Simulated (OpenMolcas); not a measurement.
# Pd⁵⁺ among point charges: CASSCF and CASPT2 levels and susceptibility

How does a field of 4 point charges split the states of Pd⁵⁺, and what χT follows?

Method: state-averaged CASSCF and CASPT2, spin-orbit coupling by RASSI with atomic mean-field integrals. Code: OpenMolcas 26.06.

## Step 1: Starting point

```
Species                           : Pd⁵⁺ (palladium, Z = 46, 41 electrons)
Basis                             : ANO-RCC-VDZP [6s5p3d1f], 43 functions
Scalar Hamiltonian                : DKH2, point nucleus
Inactive shells                   : 1s 2s 2p 3s 3p 3d 4s 4p
Active space                      : 5 electrons in 5 orbitals (4d)
Some configurations of this space : 4d5
Orbitals                          : optimised for each spin and parity, averaged over all roots
```

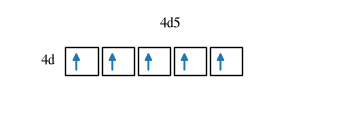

Occupation of the outer shells (arrows by Hund's rule).

The ion sits among 4 point charges of -0.98 e arranged as a tetrahedron (Td), 2.21 Å from the ion.

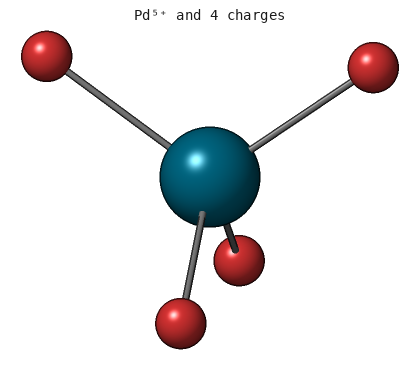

The ion and the point charges (red).

The work runs as a chain of OpenMolcas steps in one folder; each step below is one input file. Labels, J, g values, rates, χT and fits are worked out afterwards by a script from the matrices that RASSI stores.

## Step 2: GATEWAY and SEWARD: basis and integrals

The input, a.inp:

```
&GATEWAY
Coord
1

Pd 0.0 0.0 0.0
Basis=ANO-RCC-VDZP
Group=NoSym
NoMove
AngMom=0.0 0.0 0.0
AMFI
XField
4 Angstrom 0
1.275944 1.275944 1.275944 -0.980000
1.275944 -1.275944 -1.275944 -0.980000
-1.275944 1.275944 -1.275944 -0.980000
-1.275944 -1.275944 1.275944 -0.980000
&SEWARD
```

Started as:

```bash
$ OMP_NUM_THREADS=1 MOLCAS_MEM=1689 MOLCAS_PROJECT=a pymolcas a.inp > a.log
```

Standard output:

```text
Basis set label: PD.ANO-RCC...6S5P3D1F.

      Electronic valence basis set:
      ------------------
      Associated Effective Charge  46.000000 au
      Associated Actual Charge     46.000000 au
      Nuclear Model: Point charge

      Shell  nPrim  nBasis  Cartesian Spherical Contaminant
         s      21       6        X
         p      18       5        X
         d      13       3                 X
         f       6       1                 X
                  Relativistic Douglas-Kroll-Hess integrals:
                    - DKH order of Hamiltonian: 2
                    - DKH order of Properties : 0
                  Atomic mean-field integrals
```

## Step 3: CASSCF: sextets, 1 root

The input, a.inp:

```
&RASSCF
FileOrb=start.orb
Symmetry=1
Spin=6
nActEl=5 0 0
Inactive=18
Ras2=5
CIRoot=1 1 1
SDav=1
CIMx=300
Iter=120 100
PrWF=0.3
OrbListing=Nothing
MaxOrb=0
>>> COPY $Project.JobIph JOB001
```

start.orb holds the contracted functions of the basis, ordered by shell, or the orbitals of the step before.

Standard output:

```text
Wave function specifications:
      -----------------------------

      Number of closed shell electrons          36
      Number of electrons in active shells       5
      Max number of holes in RAS1 space          0
      Max nr of electrons in RAS3 space          0
      Number of inactive orbitals               18
      Number of active orbitals                  5
      Number of secondary orbitals              20
      Spin quantum number                      2.5
      State symmetry                             1
Orbital specifications:
      -----------------------

      Symmetry species                           1
                                                 a
      Frozen orbitals                            0
      Inactive orbitals                         18
      Active orbitals                            5
      RAS1 orbitals                              0
      RAS2 orbitals                              5
      RAS3 orbitals                              0
      Secondary orbitals                        20
      Deleted orbitals                           0
      Number of basis functions                 43
      Number of CSFs                             1
      Number of root(s) required                 1
      Iter CI   SX   CI       RASSCF       Energy    max ROT     max BLB   max BLB  Level Ln srch  Step   QN
          iter iter root      energy       change     param      element    value   shift minimum  type update
 Nr of preliminary CI iterations:   1
      Total energies have been shifted. Add                -5000.00 au
        1   1    7    1   -39.49664802    0.00E+00   2.42E-01*  18  28 1  7.46E-01*  0.00   0.00    SX    NO
        2   1    7    1   -40.58526341   -1.09E+00*  4.33E-02   16  29 1  1.81E-01*  0.00   0.00    SX    NO
        3   1    7    1   -40.61540350   -3.01E-02* -2.06E-03   18  31 1  2.49E-02*  0.00   0.00    SX    NO
        4   1    6    1   -40.61564897   -2.45E-04*  1.04E-03   21  34 1  1.81E-03*  0.00   0.00    SX    NO
        5   1    5    1   -40.61565734   -8.37E-06*  1.83E-04   17  30 1  8.58E-04*  0.00   0.79    QN   YES
        6   1    4    1   -40.61565805   -7.11E-07*  5.24E-06   18  28 1 -2.53E-05   0.00   1.01    QN   YES
        7   1    3    1   -40.61565805   -6.88E-10   1.74E-06   18  19 1  3.58E-06   0.00   1.14    QN   YES
      Convergence after  7 iterations
        8   1    3    1   -40.61565805   -3.46E-11   1.74E-06   17  22 1  5.48E-07   0.00   1.14    QN   YES
      Natural orbitals and occupation numbers for root  1
      sym 1:   1.000000   1.000000   1.000000   1.000000   1.000000
::    RASSCF root number  1 Total energy:  -5040.61565805
```

## Step 4: Reference wave functions, quartets, 24 roots

The input, a.inp:

```
&RASSCF
FileOrb=start.orb
Symmetry=1
Spin=4
nActEl=5 0 0
Inactive=18
Ras2=5
CIRoot=24 24 1
SDav=24
CIMx=300
Iter=120 100
PrWF=0.3
OrbListing=Nothing
MaxOrb=0
>>> COPY $Project.JobIph JOB002
```

Standard output, cut to the lines that bear on the results:

```text
[...]
      Number of active orbitals                  5
[...]
      Spin quantum number                      1.5
[...]
      Active orbitals                            5
[...]
      Number of CSFs                            24
      Number of root(s) required                24
[...]
      Convergence after  7 iterations
[...]
      Natural orbitals and occupation numbers for root  1
      sym 1:   0.972727   0.996396   1.028968   0.839553   1.162356
      Natural orbitals and occupation numbers for root  2
      sym 1:   0.986370   0.827144   1.174057   0.995783   1.016646
      Natural orbitals and occupation numbers for root  3
      sym 1:   0.846234   0.996803   1.035531   0.965493   1.155939
::    RASSCF root number  1 Total energy:  -5040.46530741
::    RASSCF root number  2 Total energy:  -5040.46530741
::    RASSCF root number  3 Total energy:  -5040.46530741
[...]
::    RASSCF root number 21 Total energy:  -5040.36542731
::    RASSCF root number 22 Total energy:  -5040.36536630
::    RASSCF root number 23 Total energy:  -5040.36536630
::    RASSCF root number 24 Total energy:  -5040.36536630
```

## Step 5: Reference wave functions, doublets, 75 roots

The input, a.inp:

```
&RASSCF
FileOrb=start.orb
Symmetry=1
Spin=2
nActEl=5 0 0
Inactive=18
Ras2=5
CIRoot=75 75 1
SDav=75
CIMx=300
Iter=120 100
PrWF=0.3
OrbListing=Nothing
MaxOrb=0
>>> COPY $Project.JobIph JOB003
```

Standard output, cut to the lines that bear on the results:

```text
[...]
      Number of active orbitals                  5
[...]
      Spin quantum number                      0.5
[...]
      Active orbitals                            5
[...]
      Number of CSFs                            75
      Number of root(s) required                75
[...]
      Convergence after  6 iterations
[...]
      Natural orbitals and occupation numbers for root  1
      sym 1:   0.988649   0.895703   1.115142   0.898493   1.102013
      Natural orbitals and occupation numbers for root  2
      sym 1:   0.893861   0.994480   1.113628   0.891332   1.106699
      Natural orbitals and occupation numbers for root  3
      sym 1:   0.898963   0.893659   1.103533   0.989500   1.114345
::    RASSCF root number  1 Total energy:  -5040.39989459
::    RASSCF root number  2 Total energy:  -5040.39989459
::    RASSCF root number  3 Total energy:  -5040.39989459
[...]
::    RASSCF root number 27 Total energy:  -5040.34977534
::    RASSCF root number 28 Total energy:  -5040.34977534
::    RASSCF root number 29 Total energy:  -5040.34968341
::    RASSCF root number 30 Total energy:  -5040.34968341
```

## Step 6: RASSI: spin-orbit coupling between the states

The input, a.inp:

```
&RASSI
NrOfJobIphs=3 1 24 75
1
1 2 3 4 5 6 7 8 9 10 11 12 13 14 15 16 17 18 19 20 21 22 23 24
1 2 3 4 5 6 7 8 9 10 11 12 13 14 15 16 17 18 19 20 21 22 23 24 25 26 27
28 29 30 31 32 33 34 35 36 37 38 39 40 41 42 43 44 45 46 47 48 49 50 51
52 53 54 55 56 57 58 59 60 61 62 63 64 65 66 67 68 69 70 71 72 73 74 75
IphNames
JOB001
JOB002
JOB003
EJob
SpinOrbit
DIPRint=1.0
SOCoupling=1000.0
Subsets=2
Property=9
'ANGMOM' 1 'ANGMOM' 2 'ANGMOM' 3 'MLTPL  1' 1 'MLTPL  1' 2 'MLTPL  1' 3
'AMFI' 1 'AMFI' 2 'AMFI' 3
SOProperty=3
'ANGMOM' 1 'ANGMOM' 2 'ANGMOM' 3
```

Started as:

```bash
$ OMP_NUM_THREADS=1 MOLCAS_MEM=1689 MOLCAS_PROJECT=a pymolcas a.inp > a.log
```

Standard output, cut to the lines that bear on the results:

```text
SPIN-FREE ENERGIES:
  (Shifted by EMIN (a.u.) =      -5040.6156580511)
 SF State       Relative EMIN(au)   Rel lowest level(eV)    D:o, cm**(-1)      L_eff
     1             0.0000000000        0.0000000000              0.0000         0.0
     2             0.1503506408        4.0912493598          32998.1515         4.0
     3             0.1503506408        4.0912493598          32998.1515         4.0
     4             0.1503506408        4.0912493598          32998.1515         4.0
     5             0.1506009913        4.0980617434          33053.0970         4.0
     6             0.1506181616        4.0985289709          33056.8655         4.0
     7             0.1506181616        4.0985289709          33056.8655         4.0
     8             0.1506181616        4.0985289709          33056.8655         4.0
     9             0.1506277134        4.0987888879          33058.9619         4.0
    10             0.1506277134        4.0987888879          33058.9619         4.0
[...]
Eigenvalues of complex Hamiltonian:
   -----------------------------------
  (Shifted by EMIN (a.u.) =      -5040.6156580511)
 SO State       Relative EMIN(au)   Rel lowest level(eV)    D:o, cm**(-1)     J-value
     1            -0.0024804234        0.0000000000              0.0000         1.8
     2            -0.0024804234        0.0000000000              0.0000         2.3
     3            -0.0024804234        0.0000000000              0.0000         1.9
     4            -0.0024804234        0.0000000000              0.0000         1.9
     5            -0.0024802671        0.0000042525              0.0343         2.0
     6            -0.0024802671        0.0000042525              0.0343         2.0
     7             0.1448634895        4.0094321250          32338.2510         1.4
     8             0.1448634895        4.0094321250          32338.2510         2.5
     9             0.1448634895        4.0094321250          32338.2510         1.4
    10             0.1448634895        4.0094321250          32338.2510         2.5
    11             0.1455921263        4.0292593422          32498.1683         2.0
[...]
```

Time for these steps: 26 s (1 thread of Arm Neoverse V1, shared host).

States without spin-orbit coupling:

```csv
state,degeneracy,E (cm-1),free-ion L (%)
6A1,1,0,S (100)
4T1,3,32998,G (99)
4A1,1,33053,G (100)
4T2,3,33057,G (100)
4E,2,33059,G (100)
4T1,3,38703,P (99)
4T2,3,40634,D (100)
4E,2,40639,D (100)
2T2,3,47355,I (99)
2T1,3,47383,I (100)
2A2,1,47388,I (99)
2T2,3,47413,I (100)
2A1,1,47414,I (100)
2E,2,47424,I (100)
2T2,3,53752,D (86)
2E,2,53992,D (99)
4A2,1,54854,F (100)
4T2,3,54919,F (100)
4T1,3,54933,F (100)
2T1,3,55135,F (99)
2A2,1,55186,F (99)
2T2,3,55333,F (86)
2T1,3,58355,H (96)
2E,2,58375,H (93)
```

With spin-orbit coupling:

```csv
E (cm-1),Degeneracy,Label,2S+1,g
0.0,6,,6,
32338,4,Γ8,4,
32498,2,Γ7,4,1.02 1.02 1.02
32887,2,Γ6,4,1.97 1.97 1.97
32921,4,Γ8,4,
32977,2,Γ7,4,2.29 2.29 2.29
33066,2,Γ7,4,3.97 3.97 3.97
33073,4,Γ8,4,
33082,4,Γ8,4,
33100,2,Γ6,4,4.27 4.27 4.27
33189,2,Γ6,4,3.58 3.58 3.58
33221,4,Γ8,4,
33290,4,Γ8,4,
36052,2,Γ7,4,2.46 2.46 2.46
36140,4,Γ8,4,
36967,4,Γ8,4,
38137,2,Γ6,4,2.11 2.11 2.11
40342,2,Γ7,4,4.27 4.27 4.27
40480,4,Γ8,4,
40561,2,Γ6,4,3.30 3.30 3.30
41944,2,Γ6,4,0.55 0.55 0.55
42561,2,Γ7,4,2.41 2.41 2.41
42576,4,Γ8,4,
42765,4,Γ8,4,
```

The table of states holds 24 of 43 computed; the rest, higher up, is left out. Principal g values are given for doublets only; a zero marks a field direction without first-order Zeeman splitting.

Powder χT (cm³ K/mol): 4.36 at 2 K, 4.36 at 5 K, 4.36 at 10 K, 4.36 at 20 K, 4.36 at 50 K, 4.36 at 100 K, 4.36 at 150 K, 4.36 at 200 K, 4.36 at 250 K, 4.36 at 300 K.

A ligand-field fit to the states below 45000 cm-1 gives 10Dq = -541 cm-1, B = 1085 cm-1 and C = 4438 cm-1 (C/B = 4.09), with a deviation of 8 cm-1.

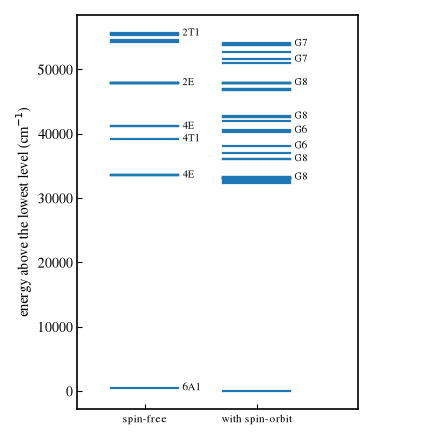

The states in the field without (left) and with (right) spin-orbit coupling.

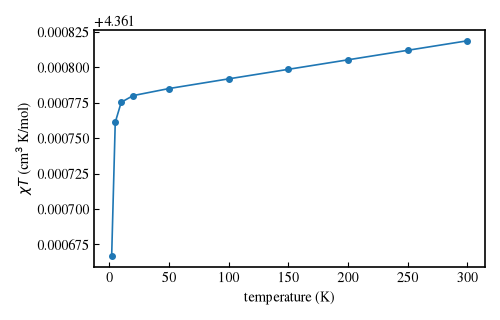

χT against temperature.

(Part 1 of 2 ends here.)
